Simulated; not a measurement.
**Single-point calculation of MgS**

MgS (Fm-3m, 2 atoms in the cell), computed with DFT PBE, scalar-relativistic, plane waves, PAW, no spin polarisation.

The structure derives from a Materials Project entry. Figures and captions count atoms from 1; the log counts them from 0 in places.

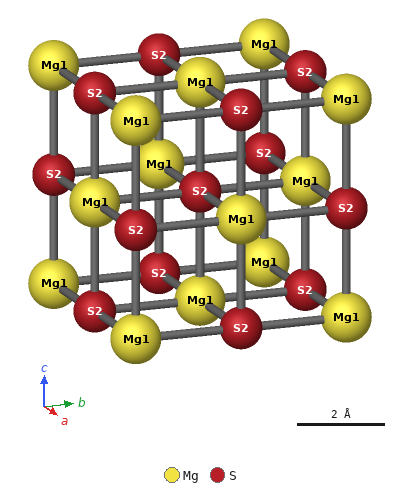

The structure (ball-and-stick view of the cell 4 times as large as that of the calculation, set on its symmetry axes, seen slightly off an axis; atoms are numbered from 1 in the order of the input). An atom can appear more than once, as a periodic image.

### Results in brief

| quantity | value |
| --- | --- |
| outcome | converged |
| space group (tolerance 0.01 Å) | Fm-3m (225) |
| electrons treated | 16 |
| free energy | −2828.7449 eV |
| Fermi energy | 7.745 eV |
| gap on the k-point mesh | 2.78 eV |
| pressure | 0.94 GPa |
| largest force (length of the vector) | under 0.001 eV/Å |
| hardware | 8 threads of Arm Neoverse V2, 112 GiB of memory available, shared host |
| peak memory | 0.26 GiB |

### Input
```yaml
crystal:
  lattice:
    - [0.0, 2.6043975556, 2.6043975556]
    - [2.6043975556, 0.0, 2.6043975556]
    - [2.6043975556, 2.6043975556, 0.0]
  atoms:
    - { symbol: Mg, position: [0.0, 0.0, 0.0] }
    - { symbol: S, position: [0.5, 0.5, 0.5] }
basis:
  ecutwfc: 420
kpoints:
  mp_grid: { grid: [6, 6, 6] }
hamiltonian:
  xc: pbe
scf:
  occupations: { method: gaussian, width: 0.1 }
output:
  forces: true
  stress: true
  eigenvalues: true
```

Launched with:
```bash
dft run input.yaml --threads 8 --pin off --max-ram 16384MiB --backend cpu --events-out ev --progress --plain --runs-dir out
```

### Log
```
Engine: dft, aarch64-unknown-linux-gnu
Pseudopotentials: kind: paw
Pseudopotential: Mg, paw, valence charge 10, recommended cutoff 420 eV (normal), Mg.paw
Pseudopotential: S, paw, valence charge 6, recommended cutoff 420 eV (normal), S.paw
Functional definition: PBE
  parameter kappa = 0.804
  parameter beta = 0.06672455060314922
  exchange = pbe_x(kappa = kappa, mu = beta*pi^2/3)
  correlation = pbe_c(beta = beta)
Crystal: 2 atoms, lattice volume = 35.331 Å³
Basis set: ecut = 420 eV, 701 PW (Γ), exchange–correlation on 50×50×50 points (8 copies of the dense FFT grid, shifted against one another)
Bands: 12, of which v1, the nominal top of the filled ones, is band 8 counted from 1 (7 counted from 0)
Symmetry: 48 space group operations
Space group: Fm-3m (ITA 225), of the structure as read, at distance tolerance 3.3e-5 Å
k-points: 16 of 216
Non-local potential: Mg, projectors of the file, l = 0: 3, l = 1: 2, l = 2: 1
Non-local potential: S, projectors of the file, l = 0: 2, l = 1: 2, l = 2: 2
PAW form: soft (Blöchl's): semilocal exchange-correlation on the pseudo side does not see the compensation charge
PAW one-centre angular grid: Mg, 110 points (default); XC on 64 Gauss nodes
PAW one-centre angular grid: S, 110 points (default); XC on 64 Gauss nodes
Initial density: superposition of atomic densities (neutral atoms: chi_scale 0, normalization atom), corrected by the library's trained network
Initial wavefunctions: pseudopotential atomic-orbital guess
Functional: x = pbe(κ = 0.804, μ = 0.2195149727645171), c = pbe(β = 0.06672455060314922)
SCF iter   1: F=—  HF=-2828.744989 eV  |F-HF|=—  |Δ(HF+E_count)|=         —  Δρ=3.73e-4  dr2=2.49e-5  ethr=1.77e-3  ⟨swp⟩=6.4  Hψ=1156  notcnv=0
preconditioner: auto → none  [insulator: Δε(μ)=2.775 eV  Ē_g=11.731 eV  σ=0.100 eV  W_gap=1.00  n_scr=8 (ndim 8)  ℏωp=17.7 eV  f_vac=0.000  D(μ)=0.00/eV (n_scr^D=0)  ε∞_Penn≈3.3]
SCF iter   2: F=—  HF=-2828.744919 eV  |F-HF|=—  |Δ(HF+E_count)|=   7.06e-5  Δρ=3.18e-4  dr2=5.02e-5  ethr=1.55e-7  ⟨swp⟩=3.0  Hψ=494  notcnv=0
SCF iter   3: F=—  HF=-2828.744917 eV  |F-HF|=—  |Δ(HF+E_count)|=   1.45e-6  Δρ=1.44e-4  dr2=5.73e-6  ethr=1.55e-7  ⟨swp⟩=2.0  Hψ=250  notcnv=0
SCF iter   4: F=—  HF=-2828.744936 eV  |F-HF|=—  |Δ(HF+E_count)|=   1.88e-5  Δρ=7.56e-5  dr2=2.96e-6  ethr=3.58e-8  ⟨swp⟩=2.0  Hψ=256  notcnv=0
SCF iter   5: F=—  HF=-2828.744935 eV  |F-HF|=—  |Δ(HF+E_count)|=   7.97e-7  Δρ=3.75e-5  dr2=7.83e-7  ethr=1.85e-8  ⟨swp⟩=1.0  Hψ=192  notcnv=0
SCF iter   6: F=-2828.744935 eV  HF=-2828.744935 eV  |F-HF|=5.93e-8  |Δ(HF+E_count)|=   2.54e-7  Δρ=1.18e-5  dr2=7.99e-8  ethr=6.25e-10  ⟨swp⟩=3.3  Hψ=682  notcnv=0
SCF 1 converged in 6 iterations: F = -2828.744935 eV  dr2 = 7.99e-8
  greatest PAW one-centre occupation: 1.000 electrons in one spin orbital (limit 2), on the Mg atom at site 0 (counted from 0), in its partial waves of l = 0
SCF converged after 6 iterations
Free energy (F): -2828.744935 eV
Harris-Foulkes:  -2828.744935 eV  (|F-HF|=5.93e-8)
Internal energy: -2828.744935 eV  (E = F + TS)
E sigma→0 (E₀):  -2828.744935 eV
Fermi energy:    7.745203 eV
--- Per-component energies (eV) ---
  E_band       = -332.381191
  E_kinetic    = 185.228909
  E_local      = -1667.514883  (includes V_loc(G=0)·N_el)
  E_nonlocal   = 123.401875
  E_hartree    = 593.580596
  E_xc         = -127.714982
  E_vxc        = -126.995868  (∫ρ·V_xc dr)
  E_paw        = -893.087541  (= ΣΔE_a)
  E_vpaw       = -33.661689  (= ΣTr[D̂ρ^β])
  E_aug_tail   = -0.000002  (compensation charges beyond the density's cutoff)
  E_ewald      = -1042.638908
  E_smearing   = -0.000000  (= −TS)
  E_closure    = -0.000000  (closes the sum)
  Σ components = -2828.744935   (vs F -2828.744935, Δ=0.00e0)
--- Forces (eV/Å), atoms counted from 1 ---
  atom   1  Mg    -0.00000000     0.00000000    -0.00000000
  atom   2  S      0.00000000    -0.00000000    -0.00000000
  max |Σ_I F_I| component: 5.36e-30 eV/Å
--- Stress (GPa, compression-positive) ---
        0.940043       0.000000       0.000000
       -0.000000       0.940043       0.000000
       -0.000000       0.000000       0.940043
  P = ⅓ Tr σ = 0.9400 GPa (9.400 kbar)
--- Band table (eV; the first three rows and the last of 16) ---
  k-point 0: bands = ["-68.3753", "-35.1269", "-35.1269", "-35.1269", "-6.2934", "6.3545", "6.3545", "6.3545", "10.0510", "14.2716", "14.2716", "14.2716"]
  k-point 1: bands = ["-68.3752", "-35.1285", "-35.1271", "-35.1271", "-6.0295", "4.7326", "6.1868", "6.1868", "11.1497", "13.9837", "14.5311", "14.5311"]
  k-point 2: bands = ["-68.3751", "-35.1317", "-35.1275", "-35.1275", "-5.3937", "2.5306", "5.8963", "5.8963", "11.1299", "13.6690", "13.6690", "15.6699"]
  k-point 15: bands = ["-68.3749", "-35.1318", "-35.1302", "-35.1294", "-4.5933", "2.6283", "3.7930", "4.1546", "10.7592", "12.5614", "15.4787", "16.1109"]
```

Timing: the PBE single point behind this (2 atoms in its input) took 0.29 s of wall time on 8 threads of Arm Neoverse V2. The machine was shared, so the time is rough. The program was a development build.
